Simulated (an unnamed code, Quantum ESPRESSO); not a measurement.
# AgCl (Chlorargyrite): modes at Γ and the response to a field, part 3 of 3

Aim: the zone-centre modes of AgCl (Chlorargyrite).

Quantum ESPRESSO 7.5; DFT PBE, scalar-relativistic, plane waves, PseudoDojo norm-conserving pseudopotentials.

So far, highest optical zone-centre mode (no LO-TO term) (cm⁻¹): step 6 (zone-centre analysis) 95.3; step 8 (without ASR) 95.3.

The database entry behind the starting cell differs from later determinations by our own check (an axis about 1.4 % short against later determinations), so it need not match the best structure at ambient conditions.

## 10. A second program

The same cell goes through another code, with its own cutoff. It uses its own PAW datasets, so the potentials differ. Its k mesh is centred on Γ.

This step: DFT PBE, scalar-relativistic, plane waves, PAW (unnamed code).

input.yaml reads:

```yaml
crystal:
  lattice:
    - [-2.79995375, 0.0, 2.79995375]
    - [0.0, 2.79995375, 2.79995375]
    - [-2.79995375, 2.79995375, 0.0]
  atoms:
    - { symbol: Ag, position: [0.0, 0.0, 0.0] }
    - { symbol: Cl, position: [0.5, 0.5, 0.5] }
kpoints:
  mp_grid: { grid: [8, 8, 8] }
hamiltonian:
  xc: pbe
scf:
  occupations: { method: fixed }
output:
  eigenvalues: true
phonons:
  method: dfpt
  dielectric: true
  rigid_motions: translations
```

Started as:

```console
dft run input.yaml --threads 4 --pin off --max-ram 8192MiB --backend cpu --events-out ev --progress --plain --runs-dir out
```

Numbers of over 12 decimals in the logs are rounded to 6 here.

The program printed:

```text
Engine: dft, aarch64-unknown-linux-gnu
Pseudopotentials: kind: paw
Pseudopotential: Ag, paw, valence charge 19, recommended cutoff 420 eV (normal), Ag.paw
Pseudopotential: Cl, paw, valence charge 7, recommended cutoff 420 eV (normal), Cl.paw
Functional definition: PBE
  parameter kappa = 0.804
  parameter beta = 0.066725
  exchange = pbe_x(kappa = kappa, mu = beta*pi^2/3)
  correlation = pbe_c(beta = beta)
Crystal: 2 atoms, lattice volume = 43.902 Å³
Basis set: ecut = 420 eV, 869 PW (Γ), exchange–correlation on 54×54×54 points (8 copies of the dense FFT grid, shifted against one another)
Bands: 17, of which v1, the nominal top of the filled ones, is band 13 counted from 1 (12 counted from 0)
Symmetry: 48 space group operations
k-points: 59 of 512 (irreducible under 8 space group operations, time reversal used)
Non-local potential: Ag, projectors of the file, l = 0: 3, l = 1: 2, l = 2: 2, l = 3: 1
Non-local potential: Cl, projectors of the file, l = 0: 2, l = 1: 2, l = 2: 2
PAW form: soft (Blöchl's): semilocal exchange-correlation on the pseudo side does not see the compensation charge
PAW one-centre angular grid: Ag, 590 points (default); XC on 64 Gauss nodes
PAW one-centre angular grid: Cl, 110 points (default); XC on 64 Gauss nodes
Initial density: superposition of atomic densities (neutral atoms: chi_scale 0, normalization atom), corrected by the library's trained network
Initial wavefunctions: pseudopotential atomic-orbital guess
Functional: x = pbe(κ = 0.804, μ = 0.219515), c = pbe(β = 0.066725)
SCF iter   1: F=—  HF=-8670.897588 eV  |F-HF|=—  |Δ(HF+E_count)|=         —  Δρ=4.44e-4  dr2=4.54e-5  ethr=1.77e-3  ⟨swp⟩=4.8  Hψ=4155  notcnv=0  defer=101
preconditioner: auto → none  [insulator: Δε(μ)=0.917 eV  Ē_g=10.807 eV  n_scr=14 (ndim 8)  ℏωp=23.8 eV  f_vac=0.038  ε∞_Penn≈5.8]
SCF iter   2: F=—  HF=-8670.898314 eV  |F-HF|=—  |Δ(HF+E_count)|=   7.26e-4  Δρ=1.94e-4  dr2=9.83e-6  ethr=1.75e-7  ⟨swp⟩=3.0  Hψ=2775  notcnv=0  defer=114
SCF iter   3: F=—  HF=-8670.898335 eV  |F-HF|=—  |Δ(HF+E_count)|=   2.08e-5  Δρ=9.61e-5  dr2=1.59e-6  ethr=3.78e-8  ⟨swp⟩=2.0  Hψ=1530  notcnv=0  defer=61
SCF iter   4: F=—  HF=-8670.898351 eV  |F-HF|=—  |Δ(HF+E_count)|=   1.62e-5  Δρ=1.87e-5  dr2=9.56e-8  ethr=6.10e-9  ⟨swp⟩=2.0  Hψ=1534  notcnv=0  defer=2
SCF iter   5: F=—  HF=-8670.898351 eV  |F-HF|=—  |Δ(HF+E_count)|=   1.98e-7  Δρ=1.65e-5  dr2=1.00e-7  ethr=3.68e-10  ⟨swp⟩=2.0  Hψ=1770  notcnv=0  defer=2
SCF iter   6: F=—  HF=-8670.898351 eV  |F-HF|=—  |Δ(HF+E_count)|=   1.58e-8  Δρ=6.00e-6  dr2=1.32e-8  ethr=3.68e-10  ⟨swp⟩=2.6  Hψ=1589  notcnv=0  defer=2
SCF iter   7: F=—  HF=-8670.898351 eV  |F-HF|=—  |Δ(HF+E_count)|=  7.89e-10  Δρ=1.15e-6  dr2=4.86e-10  ethr=5.06e-11  ⟨swp⟩=2.1  Hψ=1472  notcnv=0  defer=2
SCF iter   8: F=-8670.898351 eV  HF=-8670.898351 eV  |F-HF|=7.28e-12  |Δ(HF+E_count)|=  5.46e-11  Δρ=1.49e-7  dr2=8.09e-12  ethr=1.00e-12  ⟨swp⟩=8.1  Hψ=5664  notcnv=0
SCF 1 converged in 8 iterations: F = -8670.898351 eV  dr2 = 8.09e-12
  greatest PAW one-centre occupation: 1.000 electrons in one spin orbital (limit 2), on the Ag atom at site 0 (counted from 0), in its partial waves of l = 0
DFPT response loops at Γ: preconditioner auto → none (the input reference at scf.mixing.eps_inf says where Resta's filter doesn't serve); β = 0.50; Broyden in place of MSR1
── the response to a field inside a basis, on 8×8×8 k-points: an SCF that follows is theirs, and a resumed run solves both again ──
Bands: 14, of which v1, the nominal top of the filled ones, is band 13 counted from 1 (12 counted from 0)
k-points: 60 of 512 (irreducible under 12 space group operations)
Initial density: handed on by an earlier stage of this run
Initial wavefunctions: pseudopotential atomic-orbital guess (no wavefunctions were taken with the density)
Eigensolver: Dense (60 Hₖ)
SCF iter   1: F=—  HF=-8670.894713 eV  |F-HF|=—  |Δ(HF+E_count)|=         —  Δρ=3.96e-4  dr2=7.61e-6  ethr=1.00e-1
preconditioner: auto → none  [insulator: Δε(μ)=1.173 eV  Ē_g=7.686 eV  n_scr=14 (ndim 8)  ℏωp=23.8 eV  f_vac=0.039  ε∞_Penn≈10.6]
SCF iter   2: F=—  HF=-8670.894724 eV  |F-HF|=—  |Δ(HF+E_count)|=   1.16e-5  Δρ=1.98e-4  dr2=2.95e-6  ethr=2.93e-8
SCF iter   3: F=—  HF=-8670.894729 eV  |F-HF|=—  |Δ(HF+E_count)|=   4.99e-6  Δρ=7.73e-5  dr2=1.84e-6  ethr=1.13e-8
SCF iter   4: F=-8670.894729 eV  HF=-8670.894729 eV  |F-HF|=2.62e-9  |Δ(HF+E_count)|=   3.58e-7  Δρ=1.01e-5  dr2=2.16e-8  ethr=7.07e-9
SCF 1 converged in 4 iterations: F = -8670.894729 eV  dr2 = 2.16e-8
DFPT response loops at Γ: mixed as the last ones told, above
SCF converged after 8 iterations
Free energy (F): -8670.898351 eV
Harris-Foulkes:  -8670.898351 eV  (|F-HF|=7.28e-12)
Internal energy: -8670.898351 eV  (E = F + TS)
E sigma→0 (E₀):  -8670.898351 eV
Fermi energy:    7.621253 eV
--- Per-component energies (eV) ---
  E_band       = -368.102368
  E_kinetic    = 688.889466
  E_local      = -3254.562054  (includes V_loc(G=0)·N_el)
  E_nonlocal   = 112.658795
  E_hartree    = 1426.350252
  E_xc         = -289.815770
  E_vxc        = -353.933782  (∫ρ·V_xc dr)
  E_paw        = -4564.876106  (= ΣΔE_a)
  E_vpaw       = -413.855900  (= ΣTr[D̂ρ^β])
  E_aug_tail   = 0.000406  (compensation charges beyond the density's cutoff)
  E_ewald      = -2789.543339
  E_smearing   = -0.000000  (= −TS)
  E_closure    = -0.000000  (closes the sum)
  Σ components = -8670.898351   (vs F -8670.898351, Δ=0.00e0)
--- Band table (eV; the first three rows and the last of 59) ---
  k-point 0: bands = [... 9 lower, 5.3314, 5.4214, 5.4214, 5.4214, 8.5417, 18.3370, 18.3370, 18.3370]
  k-point 1: bands = [... 9 lower, 5.3429, 5.5662, 6.1403, 6.1403, 9.2361, 17.0515, 18.0225, 18.0225]
  k-point 2: bands = [... 9 lower, 5.4597, 5.7066, 6.8640, 6.8640, 10.5319, 15.4106, 16.7520, 16.7520]
  k-point 58: bands = [... 9 lower, 5.5073, 5.7437, 5.7437, 5.8101, 10.0453, 15.6306, 16.1668, 18.9961]
--- Phonons (Γ-DFPT): 2 representative perturbations + reference, on 59 of 512 k-points (Σ response iterations 6) ---
  k mesh reduced under 8 symmetry operations, with k and −k counted as one. Each operation leaves every solved perturbation unchanged. A smaller set is not considered because the run solves the response to a homogeneous field
  ASR residual: 1.567e-4 → 0.000e0 eV/Å²; symmetrization residual: 6.531e-6 eV/Å²
  ASR residual per site (eV/Å²): 1.57e-4 3.96e-5
  Γ frequencies (cm⁻¹): 0.00 0.00 0.00 94.89 94.89 94.89
  ε∞ (high-frequency dielectric tensor):
        5.001671     0.000000    -0.000000
        0.000000     5.001671    -0.000000
       -0.000000    -0.000000     5.001671
  ε⁰ (static dielectric tensor: ions relaxed, cell fixed):
       14.863375    -0.000000     0.000000
       -0.000000    14.863375     0.000000
        0.000000     0.000000    14.863375
  ε⁰ − ε∞ (ionic part):
        9.861705    -0.000000     0.000000
       -0.000000     9.861705     0.000000
        0.000000     0.000000     9.861705
  softest optical mode at Γ: 94.89 cm⁻¹; the repairs (sum rule, projections) moved no ω² at Γ by more than (0.83 cm⁻¹)²
  Born effective charges Z* (e; rows j = field, columns β = displacement):
    site 0:
         1.45393   -0.00000    0.00000
         0.00000    1.45393   -0.00000
         0.00000   -0.00000    1.45393
    site 1:
        -1.45393    0.00000   -0.00000
        -0.00000   -1.45393    0.00000
        -0.00000    0.00000   -1.45393
  Z* charge neutrality: 4.714e-4 e pre-enforcement
  solved inside a basis spanned on kpoints, on 8×8×8 k-points, its susceptibility summed on 12×12×12: ε∞ is read to err by 1.2e-2, Z* by 2.0e-2 e (field_mesh: kpoints solves on kpoints); Z* is corrected for what the basis lacks
  optical modes at Γ without the LO–TO term, one row a degenerate level:
      ω (cm⁻¹)  modes    IR ((D/Å)²/amu)
         94.89      3             5.4836
  optical modes at Γ + LO–TO along q̂ = [1.0000, 0.0000, 0.0000]:
      ω (cm⁻¹)  modes    IR ((D/Å)²/amu)
         94.89      2             3.6557
        163.58      1             1.8279
  optical modes at Γ + LO–TO along q̂ = [0.0000, 1.0000, 0.0000]:
      ω (cm⁻¹)  modes    IR ((D/Å)²/amu)
         94.89      2             3.6557
        163.58      1             1.8279
  optical modes at Γ + LO–TO along q̂ = [0.0000, 0.0000, 1.0000]:
      ω (cm⁻¹)  modes    IR ((D/Å)²/amu)
         94.89      2             3.6557
        163.58      1             1.8279
```

It took 14 s on 4 threads of Arm Neoverse V1, shared host; peak memory 0.51 GiB; 53 s of CPU time.

This step gave:

```
gap on the k-mesh                                : 0.9205 eV
sum-rule residual before enforcement             : 1.57e-4 eV/Å²
miss of the charge sum rule                      : 4.71e-4 e
estimated error of the dielectric tensor         : 0.01223
estimated error of the Born charges              : 0.01981 e
highest optical zone-centre mode (no LO-TO term) : 94.89 cm⁻¹
lowest optical zone-centre mode                  : 94.89 cm⁻¹
largest Born charge in size (third of the trace) : 1.454 e
mean static dielectric constant                  : 14.86
highest mode moved by the LO-TO term             : 163.6 cm⁻¹
```

Transverse modes. Lines of the infrared spectrum (strongest = 100):

| position (cm⁻¹) | label | IR intensity ((D/Å)²/amu), degenerate modes summed, relative |
| --- | --- | --- |
| 95 | T1u | 100 |

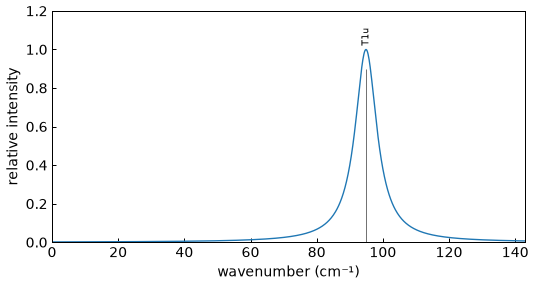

The infrared spectrum, broadened with Lorentzians of width 8 cm⁻¹; bars mark the lines.

## 11. Side by side: QE PseudoDojo and the unnamed code, PAW

Numbers from this step:

```
root-mean-square difference : 0.41 cm⁻¹
largest difference          : 0.41 cm⁻¹
```

Frequencies side by side, by row:

| q (reciprocal lattice) | mode | QE PseudoDojo (cm⁻¹) | unnamed code, PAW (cm⁻¹) |
| --- | --- | --- | --- |
| 0 0 0 | 1 | 0 | 0 |
| 0 0 0 | 2 | 0 | 0 |
| 0 0 0 | 3 | 0 | 0 |
| 0 0 0 | 4 | 95.3 | 94.89 |
| 0 0 0 | 5 | 95.3 | 94.89 |
| 0 0 0 | 6 | 95.3 | 94.89 |

The two runs side by side. Further quantities:

| quantity | QE PseudoDojo | unnamed code, PAW |
| --- | --- | --- |
| mean ε∞ | 5.002 | 5.002 |
| largest Born charge in size (e; the first before, the second after the charge sum rule) | 1.456 | 1.454 |

At the zone centre the largest difference (acoustic modes at Γ apart) is 0.4 % of the highest mode.

## 12. Outcome

| Quantity | Value |
| --- | --- |
| space group after relaxation | Fm-3m |
| volume per atom | 22.0 Å³ |
| gap on the k-mesh | 0.922 eV |
| highest optical zone-centre mode (no LO-TO term) | 95.3 cm⁻¹ |
| highest mode moved by the LO-TO term (probably not converged in the k mesh) | 163.9 cm⁻¹ |
| mean high-frequency dielectric constant (probably not converged in the k mesh) | 5.00 |
| largest Born charge in size (third of the trace) (probably not converged in the k mesh) | 1.46 e |
| mean static dielectric constant (probably not converged in the k mesh) | 14.8 |
| imaginary optical modes at the zone centre (no q mesh in this session) | none |
| largest difference from the unnamed code, PAW | 0.41 cm⁻¹ |

At the PBE level the optical modes of AgCl (Chlorargyrite) at the zone centre (no LO-TO term) lie at 95 cm⁻¹. Along the directions run, the highest mode that the macroscopic field moves lies at 164 cm⁻¹. Lattice motion raises the mean dielectric constant from 5.002 to 14.79. ε∞, the Born charges and what follows from them are probably not converged in the k mesh. The Lyddane-Sachs-Teller relation holds: (ωLO/ωTO)² is 2.96 and ε₀/ε∞ is 2.96. QE PseudoDojo and the unnamed code, PAW agree to 0.41 cm⁻¹ (0.4 % of the highest mode compared) on all solved modes but the acoustic ones at Γ, without the LO-TO term. These are harmonic frequencies at zero temperature: anharmonic shifts and linewidths and thermal expansion are left out.

[Host names and launcher messages were left out of these logs when they were recorded.]

[Logs are printed without paths, hosts, clocks, repeated set-up lines and the standing remarks that a program may print on its own settings, such as how far it seeks lower states.]

[Hosts, paths, dates, database ids (printed as entryN), source tags and the programs' standing remarks are cut or masked in the printed files.]
